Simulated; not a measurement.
**Geometry relaxation of Rh**

- system: Rh (P-1, 2 atoms in the cell)
- method: DFT PBEsol, scalar-relativistic, plane waves, PAW, no spin polarisation

The structure derives from an entry of the Crystallography Open Database. It belongs to a series of runs on one base structure; here: all atoms moved at random, sigma 0.05 A a component, cell strained at random, sigma 0.06; relaxed back.

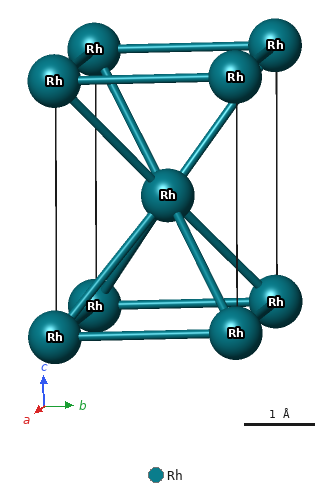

Fig. 1: The starting structure (ball-and-stick view of the cell of the calculation, set on other vectors, seen slightly off an axis).

## Input file
```yaml
crystal:
  lattice:
    - [0.103286511, -2.0288989371, -1.849092224]
    - [-0.0119113496, 1.9959779649, -1.8161712518]
    - [3.7594220656, -0.1151978606, -0.0913751615]
  atoms:
    - { symbol: Rh, position: [0.5034987594, 0.5191831336, 0.4894916902] }
    - { symbol: Rh, position: [-0.0034987594, -0.0191831336, 0.0105083098] }
basis:
  ecutwfc: 420
kpoints:
  mp_grid: { grid: [12, 12, 10] }
hamiltonian:
  xc: pbesol
scf:
  occupations: { method: gaussian, width: 0.15 }
output:
  forces: true
  stress: true
  eigenvalues: true
relax:
  adjacent_minimum: "off"
  f_tol: 0.01
  max_steps: 80
```

Hardware: 1 thread of Intel Xeon (Granite Rapids), 192 GiB of memory available, shared host.

Launch command:
```bash
dft run input.yaml --threads 1 --pin off --max-ram 2560MiB --backend cpu --events-out ev --progress --plain --runs-dir out
```

## Log
```
Warning: output.stress: scf.convergence.dr2_threshold = 1e-7 eV (the SCF's general default) is looser than the 2e-10 eV advised for a printed stress (1e-10 eV for each atom of the cell: 2). What an SCF threshold leaves in a stress goes as its square root, and in the free energy as the threshold itself, and one threshold admits the most on a small cell: of the crystals measured, under no hybrid functional and no lock of the moments, on runs that ended without the residual-converged pass, on stresses that held no estimate of that error, the worst erred by over 100 MPa in a component at 1e-7 eV an atom and by under 5 at 1e-10. Every solve of this run answers to scf.convergence.dr2_threshold, and the tensor of one is reported: a single SCF on the reported geometry and on this run's grids (its basis.xc_grid and basis.ecutrho_ratio typed), with scf.convergence.dr2_threshold at 2e-10 eV or tighter, prints it and tightens no other solve. Else set scf.convergence.dr2_threshold to 2e-10 eV or tighter. The threshold is an SCF's pass mark: one that does not reach it within its budget of iterations ends unconverged, or closes short of it on a stop that the run arms, and scf.convergence.dr2_threshold's page says what that costs each kind of run
Engine: dft, x86_64-unknown-linux-gnu
Pseudopotentials: kind: paw
Pseudopotential: Rh, paw, valence charge 17, recommended cutoff 420 eV (normal), Rh.paw
Functional definition: PBEsol
  exchange = pbesol_x
  correlation = pbesol_c
Crystal: 2 atoms, lattice volume = 27.687 Å³
Basis set: ecut = 420 eV, 547 PW (Γ), exchange–correlation on 40×40×54 points (8 copies of the dense FFT grid, shifted against one another)
Bands: 21, of which v1, the nominal top of the filled ones, is band 17 counted from 1 (16 counted from 0)
Symmetry: 2 space group operations
Space group: P-1 (ITA 2), of the structure as read, at distance tolerance 3.0e-5 Å
k-points: 724 of 1440
Non-local potential: Rh, projectors of the file, l = 0: 3, l = 1: 2, l = 2: 2, l = 3: 1
PAW form: soft (Blöchl's): semilocal exchange-correlation on the pseudo side does not see the compensation charge
PAW frozen core: Rh, regenerated for the run's functional, and the local potential with it (the file was generated under x = pbe(κ = 0.804, μ = 0.2195149727645171), c = pbe(β = 0.06672455060314922))
PAW one-centre angular grid: Rh, 590 points (default); XC on 64 Gauss nodes
Initial density: superposition of atomic densities (neutral atoms: chi_scale 0, normalization atom), corrected by the library's trained network
Initial wavefunctions: pseudopotential atomic-orbital guess
Functional: x = pbesol(κ = 0.804, μ = 0.12345679012345678), c = pbesol(β = 0.046)
SCF iter   1: F=—  HF=-12677.221905 eV  |F-HF|=—  |Δ(HF+E_count)|=         —  Δρ=1.10e-2  dr2=2.43e-2  ethr=1.77e-3  ⟨swp⟩=4.7  Hψ=57669  notcnv=0
preconditioner: auto → none  [metal: Δε(μ)=0.002 eV  Ē_g=7.477 eV  σ=0.150 eV  W_gap=0.01  n_scr=8 (ndim 8)  ℏωp=29.9 eV  f_vac=0.000  D(μ)=2.97/eV (n_scr^D=36)  sad-step TF]
SCF iter   2: F=—  HF=-12677.218250 eV  |F-HF|=—  |Δ(HF+E_count)|=   3.65e-3  Δρ=5.53e-3  dr2=6.30e-3  ethr=7.13e-5  ⟨swp⟩=1.9  Hψ=26888  notcnv=0
SCF iter   3: F=—  HF=-12677.216089 eV  |F-HF|=—  |Δ(HF+E_count)|=   2.16e-3  Δρ=4.57e-4  dr2=2.34e-5  ethr=1.85e-5  ⟨swp⟩=2.0  Hψ=21596  notcnv=0
SCF iter   4: F=—  HF=-12677.216101 eV  |F-HF|=—  |Δ(HF+E_count)|=   1.20e-5  Δρ=1.30e-4  dr2=2.88e-6  ethr=6.89e-8  ⟨swp⟩=2.0  Hψ=27233  notcnv=0
iter 5 did not close the SCF: its close was put off for the readings that it lacked (scf_convergence_deferred on its scf_iter line)
SCF iter   5: F=-12677.216100 eV  HF=-12677.216101 eV  |F-HF|=3.42e-7  |Δ(HF+E_count)|=   7.15e-7  Δρ=4.43e-5  dr2=4.46e-7  ethr=8.47e-9  ⟨swp⟩=2.0  Hψ=21794  notcnv=0
SCF iter   6: F=-12677.216101 eV  HF=-12677.216101 eV  |F-HF|=3.38e-8  |Δ(HF+E_count)|=   1.08e-7  Δρ=1.51e-5  dr2=4.69e-8  ethr=1.31e-9  ⟨swp⟩=2.1  Hψ=50633  notcnv=0
SCF 1 converged in 6 iterations: F = -12677.216101 eV  dr2 = 4.69e-8
  greatest PAW one-centre occupation: 1.000 electrons in one spin orbital (limit 2), on the Rh atom at site 1 (counted from 0), in its partial waves of l = 0
relax step   1: F+E_penalty+E_count = -12677.21610052 eV  Δ(F+E_penalty+E_count) = +0.000e0 eV  max|allowed force component| = 9.653e-1 eV/Å  Δτ_max = 0.0000 Å  (6 SCF iters, dr2 threshold 2.50e-6 eV, accepted)
Initial density: handed on by an earlier stage of this run
Initial wavefunctions: those handed on with the density
iter 1 solved again at ethr=3.07e-5 eV; its pass at ethr=3.10e-3 eV (dr2=1.04e-2 eV) is discarded
SCF iter   1: F=—  HF=-12677.293633 eV  |F-HF|=—  |Δ(HF+E_count)|=         —  Δρ=1.22e-2  dr2=1.08e-2  ethr=3.07e-5  ⟨swp⟩=1.3  Hψ=66536  notcnv=0  defer=8
preconditioner: auto → none  [metal: Δε(μ)=0.003 eV  Ē_g=7.460 eV  σ=0.150 eV  W_gap=0.01  n_scr=8 (ndim 8)  ℏωp=29.9 eV  f_vac=0.000  D(μ)=2.90/eV (n_scr^D=36)]
SCF iter   2: F=—  HF=-12677.291856 eV  |F-HF|=—  |Δ(HF+E_count)|=   1.78e-3  Δρ=5.72e-3  dr2=1.66e-3  ethr=3.07e-5  ⟨swp⟩=2.1  Hψ=21135  notcnv=0  defer=8
SCF iter   3: F=—  HF=-12677.291924 eV  |F-HF|=—  |Δ(HF+E_count)|=   6.86e-5  Δρ=1.64e-3  dr2=2.61e-4  ethr=4.88e-6  ⟨swp⟩=2.5  Hψ=22075  notcnv=0  defer=8
SCF iter   4: F=—  HF=-12677.291914 eV  |F-HF|=—  |Δ(HF+E_count)|=   1.07e-5  Δρ=3.37e-4  dr2=4.90e-5  ethr=7.69e-7  ⟨swp⟩=2.0  Hψ=21751  notcnv=0  defer=8
iter 5 did not close the SCF: its close was put off for the readings that it lacked (scf_convergence_deferred on its scf_iter line)
SCF iter   5: F=-12677.291899 eV  HF=-12677.291899 eV  |F-HF|=3.40e-8  |Δ(HF+E_count)|=   1.41e-5  Δρ=8.72e-5  dr2=3.72e-7  ethr=1.44e-7  ⟨swp⟩=2.0  Hψ=21740  notcnv=0  defer=8
SCF iter   6: F=-12677.291899 eV  HF=-12677.291899 eV  |F-HF|=4.49e-9  |Δ(HF+E_count)|=   3.11e-8  Δρ=1.13e-5  dr2=1.09e-8  ethr=1.09e-9  ⟨swp⟩=1.6  Hψ=48671  notcnv=0
SCF 2 converged in 6 iterations: F = -12677.291899 eV  dr2 = 1.09e-8
relax step   2: F+E_penalty+E_count = -12677.29189949 eV  Δ(F+E_penalty+E_count) = -7.580e-2 eV  max|allowed force component| = 8.755e-2 eV/Å  Δτ_max = 0.0591 Å  (6 SCF iters, dr2 threshold 5.82e-5 eV, accepted)
SCF iter   1: F=—  HF=-12677.294601 eV  |F-HF|=—  |Δ(HF+E_count)|=         —  Δρ=4.64e-3  dr2=1.60e-3  ethr=3.95e-5  ⟨swp⟩=3.5  Hψ=42186  notcnv=0  defer=16
preconditioner: auto → none  [metal: Δε(μ)=0.002 eV  Ē_g=7.460 eV  σ=0.150 eV  W_gap=0.01  n_scr=8 (ndim 8)  ℏωp=29.9 eV  f_vac=0.000  D(μ)=2.91/eV (n_scr^D=36)]
SCF iter   2: F=—  HF=-12677.294243 eV  |F-HF|=—  |Δ(HF+E_count)|=   3.58e-4  Δρ=2.16e-3  dr2=2.31e-4  ethr=4.70e-6  ⟨swp⟩=2.2  Hψ=26191  notcnv=0  defer=16
SCF iter   3: F=—  HF=-12677.294239 eV  |F-HF|=—  |Δ(HF+E_count)|=   3.80e-6  Δρ=5.86e-4  dr2=1.87e-5  ethr=6.80e-7  ⟨swp⟩=1.0  Hψ=15255  notcnv=0  defer=16
SCF iter   4: F=—  HF=-12677.294241 eV  |F-HF|=—  |Δ(HF+E_count)|=   1.30e-6  Δρ=7.84e-5  dr2=1.66e-6  ethr=5.50e-8  ⟨swp⟩=2.0  Hψ=21626  notcnv=0  defer=16
iter 5 did not close the SCF: its close was put off for the readings that it lacked (scf_convergence_deferred on its scf_iter line)
SCF iter   5: F=-12677.294240 eV  HF=-12677.294240 eV  |F-HF|=7.95e-8  |Δ(HF+E_count)|=   3.95e-7  Δρ=2.82e-5  dr2=1.32e-7  ethr=4.88e-9  ⟨swp⟩=2.1  Hψ=22548  notcnv=0  defer=16
SCF iter   6: F=-12677.294240 eV  HF=-12677.294240 eV  |F-HF|=4.37e-11  |Δ(HF+E_count)|=   2.46e-8  Δρ=9.06e-6  dr2=4.94e-9  ethr=3.90e-10  ⟨swp⟩=2.2  Hψ=52561  notcnv=0
SCF 3 converged in 6 iterations: F = -12677.294240 eV  dr2 = 4.94e-9
relax step   3: F+E_penalty+E_count = -12677.29424026 eV  Δ(F+E_penalty+E_count) = -2.341e-3 eV  max|allowed force component| = 2.312e-3 eV/Å  Δτ_max = 0.0209 Å  (6 SCF iters, dr2 threshold 4.79e-7 eV, accepted)
iter 1 solved again at ethr=1.49e-11 eV; its pass at ethr=3.10e-3 eV (dr2=5.08e-9 eV) is discarded
SCF iter   1: F=—  HF=-12677.294239 eV  |F-HF|=—  |Δ(HF+E_count)|=         —  Δρ=9.11e-6  dr2=5.08e-9  ethr=1.49e-11  ⟨swp⟩=1.0  Hψ=47850  notcnv=0
preconditioner: auto → none  [metal: Δε(μ)=0.001 eV  Ē_g=7.460 eV  σ=0.150 eV  W_gap=0.00  n_scr=8 (ndim 8)  ℏωp=29.9 eV  f_vac=0.000  D(μ)=2.91/eV (n_scr^D=36)]
iter 2 did not close the SCF: its close was put off for the readings that it lacked (scf_convergence_deferred on its scf_iter line)
SCF iter   2: F=-12677.294240 eV  HF=-12677.294240 eV  |F-HF|=2.66e-10  |Δ(HF+E_count)|=   1.76e-6  Δρ=4.32e-6  dr2=9.43e-10  ethr=1.49e-11  ⟨swp⟩=2.3  Hψ=23720  notcnv=0
iter 3 did not close the SCF: its close was put off for the readings that it lacked (scf_convergence_deferred on its scf_iter line)
SCF iter   3: F=-12677.294240 eV  HF=-12677.294240 eV  |F-HF|=2.51e-10  |Δ(HF+E_count)|=  4.18e-10  Δρ=1.12e-6  dr2=3.42e-10  ethr=2.77e-12  ⟨swp⟩=2.0  Hψ=21750  notcnv=0
iter 4 did not close the SCF: its close was put off for the readings that it lacked (scf_convergence_deferred on its scf_iter line)
SCF iter   4: F=-12677.294240 eV  HF=-12677.294240 eV  |F-HF|=3.64e-12  |Δ(HF+E_count)|=  7.28e-11  Δρ=2.04e-7  dr2=7.64e-12  ethr=1.01e-12  ⟨swp⟩=2.0  Hψ=21736  notcnv=0
iter 5 did not close the SCF: its close was put off for the readings that it lacked (scf_convergence_deferred on its scf_iter line)
SCF iter   5: F=-12677.294240 eV  HF=-12677.294240 eV  |F-HF|=1.82e-12  |Δ(HF+E_count)|=    0.00e0  Δρ=6.39e-8  dr2=3.21e-13  ethr=1.00e-12  ⟨swp⟩=1.0  Hψ=15188  notcnv=0
SCF iter   6: F=-12677.294240 eV  HF=-12677.294240 eV  |F-HF|=0.00e0  |Δ(HF+E_count)|=    0.00e0  Δρ=6.87e-9  dr2=5.75e-15  ethr=1.00e-12  ⟨swp⟩=1.0  Hψ=33288  notcnv=0
SCF 4 converged in 6 iterations: F = -12677.294240 eV  dr2 = 5.75e-15
relax step   4: F+E_penalty+E_count = -12677.29424026 eV  Δ(F+E_penalty+E_count) = -7.603e-10 eV  max|allowed force component| = 2.353e-3 eV/Å  Δτ_max = 0.0000 Å  (6 SCF iters, accepted)
```

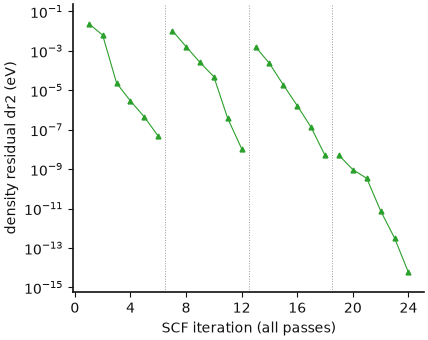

Fig. 2: Convergence of the self-consistent field: density residual dr2 against the SCF iteration. The dotted lines part the SCF passes of the relaxation: geometry steps, rejected trials and re-solves on a re-selected basis. The passes take 6, 6, 6 and 6 iterations.

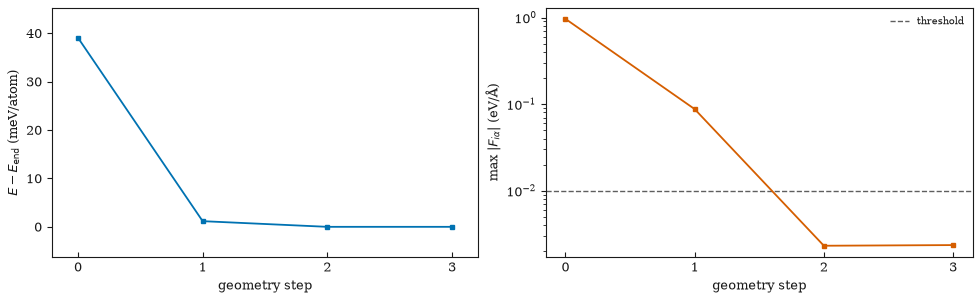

Fig. 3: Progress of the relaxation, step by step (the first geometry is step 0 here and step 1 in the log).

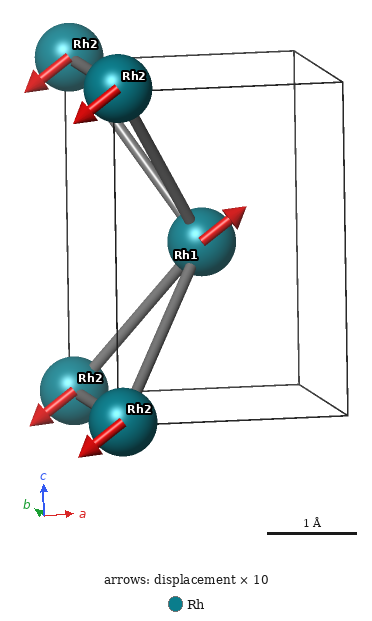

Fig. 4: The starting structure with the displacements as red arrows, magnified 10 times (ball-and-stick view of the cell of the calculation, set on other vectors, seen slightly off an axis). The largest moves, 0.065 Å, are those of Rh1 and Rh2. The cell doesn't change. Among the contacts that change: Rh1–Rh2 2.675 → 2.561 Å. The space group stays P-1 (No. 2). Over 3 geometry steps the energy falls by 39.1 meV per atom. The largest force component goes from 0.97 to 0.0024 eV/Å. (Atoms are counted from 1 in the order of the input.)

```
SCF converged after 6 iterations
Free energy (F): -12677.294240 eV
Harris-Foulkes:  -12677.294240 eV  (|F-HF|=0.00e0)
Internal energy: -12677.261505 eV  (E = F + TS)
E sigma→0 (E₀):  -12677.277873 eV
Entropy (-TS):   -0.032735 eV (-16.368 meV/atom)
Fermi energy:    22.025168 eV
--- Per-component energies (eV) ---
  E_band       = -180.597950
  E_kinetic    = 1146.297749
  E_local      = -3152.426618  (includes V_loc(G=0)·N_el)
  E_nonlocal   = 713.102329
  E_hartree    = 1105.779286
  E_xc         = -441.022517
  E_vxc        = -555.662142  (∫ρ·V_xc dr)
  E_paw        = -7047.782210  (= ΣΔE_a)
  E_vpaw       = -543.469508  (= ΣTr[D̂ρ^β])
  E_aug_tail   = 0.001668  (compensation charges beyond the density's cutoff)
  E_ewald      = -5001.763593
  E_core_change = 0.552399  (= ΣΔE_core)
  E_smearing   = -0.032735  (= −TS)
  E_closure    = 0.000000  (closes the sum)
  Σ components = -12677.294240   (vs F -12677.294240, Δ=0.00e0)
--- Forces (eV/Å), atoms counted from 1 ---
  atom   1  Rh    -0.00011962    -0.00235328    -0.00020582
  atom   2  Rh     0.00011962     0.00235328     0.00020582
  max |Σ_I F_I| component: 0.00e0 eV/Å
--- Stress (GPa, compression-positive) ---
        1.054793       8.226913      11.338051
        8.226913     -16.962138      -2.843659
       11.338051      -2.843659       4.022418
  P = ⅓ Tr σ = -3.9616 GPa (-39.616 kbar)
--- Band table (eV; the first three rows and the last of 724) ---
  k-point 0: bands = ["-56.7369", "-56.5707", "-24.9838", "-24.5532", "-24.4414", "-24.2526", "-24.2300", "-24.1881", "14.0503", "15.7425", "16.1896", "18.2255", "19.0628", "19.6183", "20.5816", "21.6633", "22.2355", "22.7907", "23.4972", "25.5774", "34.4833"]
  k-point 1: bands = ["-56.7329", "-56.5748", "-24.9660", "-24.5451", "-24.4368", "-24.2584", "-24.2426", "-24.2033", "14.1893", "15.8186", "16.2500", "18.2961", "19.0574", "19.5965", "20.5835", "21.5918", "22.1746", "22.6755", "23.2903", "25.0277", "34.7050"]
  k-point 2: bands = ["-56.7211", "-56.5866", "-24.9140", "-24.5216", "-24.4234", "-24.2947", "-24.2680", "-24.2386", "14.5923", "16.0299", "16.4282", "18.4526", "19.0077", "19.6339", "20.5563", "21.4338", "21.9755", "22.3892", "22.7422", "23.7531", "35.4878"]
  k-point 723: bands = ["-56.5888", "-56.5887", "-24.7203", "-24.7202", "-24.6682", "-24.6678", "-24.5031", "-24.5030", "17.1532", "17.1535", "18.0462", "18.0470", "18.4871", "18.4884", "20.8334", "20.8344", "22.8651", "22.8659", "30.6277", "30.6350", "32.3080"]
--- Relaxed structure (4 steps of the walk, 4 accepted, 0 SCFs on fresh bases) ---
  F+E_penalty+E_count = -12677.29424026 eV   max|allowed force component| = 2.353e-3 eV/Å
  atoms:
    - { symbol: Rh, position: [0.499877999810396, 0.5000924833969962, 0.49997872417694683] }
    - { symbol: Rh, position: [0.00012200018960393597, -9.248339699620651e-5, 2.127582305316694e-5] }
```

## Trajectory as extended XYZ (Å, eV, eV/Å), 4 frames, from step=1 to step=4
```
2
Lattice="0.1033 -2.0289 -1.8491 -0.0119 1.9960 -1.8162 3.7594 -0.1152 -0.0914" Properties=species:S:1:pos:R:3:forces:R:3 step=1 energy=-12677.21610
Rh    1.8860   -0.0417   -1.9187    0.9653  -0.0801   0.9631
Rh    0.0394   -0.0324    0.0403   -0.9653   0.0801  -0.9631
2
Lattice="0.1033 -2.0289 -1.8491 -0.0119 1.9960 -1.8162 3.7594 -0.1152 -0.0914" Properties=species:S:1:pos:R:3:forces:R:3 step=2 energy=-12677.29190
Rh    1.9183   -0.0553   -1.8710    0.0283  -0.0876  -0.0694
Rh    0.0071   -0.0187   -0.0073   -0.0283   0.0876   0.0694
2
Lattice="0.1033 -2.0289 -1.8491 -0.0119 1.9960 -1.8162 3.7594 -0.1152 -0.0914" Properties=species:S:1:pos:R:3:forces:R:3 step=3 energy=-12677.29424
Rh    1.9253   -0.0736   -1.8783   -0.0001  -0.0023  -0.0002
Rh    0.0001   -0.0004   -0.0001    0.0001   0.0023   0.0002
2
Lattice="0.1033 -2.0289 -1.8491 -0.0119 1.9960 -1.8162 3.7594 -0.1152 -0.0914" Properties=species:S:1:pos:R:3:forces:R:3 step=4 energy=-12677.29424
Rh    1.9253   -0.0736   -1.8783   -0.0001  -0.0024  -0.0002
Rh    0.0001   -0.0004   -0.0001    0.0001   0.0024   0.0002
```

## Summary

```json
{"quantity": "outcome", "value": "converged"}
{"quantity": "space group (tolerance 0.01 Å)", "value": "P-1 (2)"}
{"quantity": "electrons treated", "value": "34"}
{"quantity": "free energy", "value": "−12677.2942 eV"}
{"quantity": "Fermi energy", "value": "22.025 eV"}
{"quantity": "gap on the k-point mesh", "value": "none (metallic)"}
{"quantity": "pressure", "value": "−3.96 GPa"}
{"quantity": "final volume", "value": "27.69 Å³"}
{"quantity": "largest force (length of the vector) at the end", "value": "0.002 eV/Å"}
{"quantity": "final cell", "value": "a = 2.747 Å, b = 2.699 Å, c = 3.762 Å, α = 90.61°, β = 85.61°, γ = 95.36°"}
{"quantity": "wall time", "value": "42 s"}
{"quantity": "peak memory", "value": "0.62 GiB"}
```

## Remarks

The program warns: the SCF threshold is looser than advised for the printed stress.
